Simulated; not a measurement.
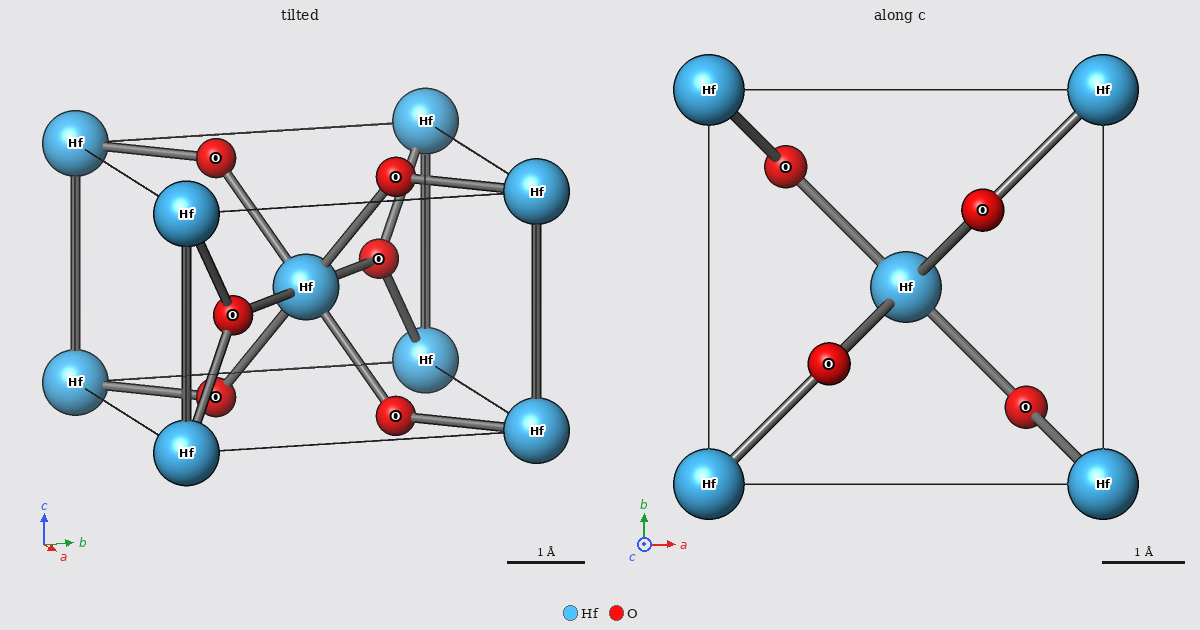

The image is a ball-and-stick drawing of a crystal, viewed slightly off an axis and along the c axis. The frame is the conventional unit cell; atoms at its boundary are shown with their periodic copies.

HfO$_{2}$, space group P4_2/mnm (No. 136), a = 4.83 Å, b = 4.83 Å, c = 3.21 Å, α = 90.00°, β = 90.00°, γ = 90.00°.

Run with DFT, PBEsol, plane waves, PAW and these settings: wavefunction cutoff 420 eV, a 4×4×6 grid in reciprocal space, no spin polarisation.

Predict the gap.

Answer. An insulator at this level, with a gap of 3.89 eV, direct.

Estimate ε∞.

Answer. ε∞ averages 4.8.

The model was built from a structure listed in the Materials Project. Earlier steps of the study may have refined or changed the cell and positions. A calculation with the program used it as input.

Time and hardware: the PBEsol phonon run behind this took 66 s of wall time on 4 threads of Arm Neoverse V1, with a peak memory of 1.1 GiB. The host was shared, and the program was a development build.
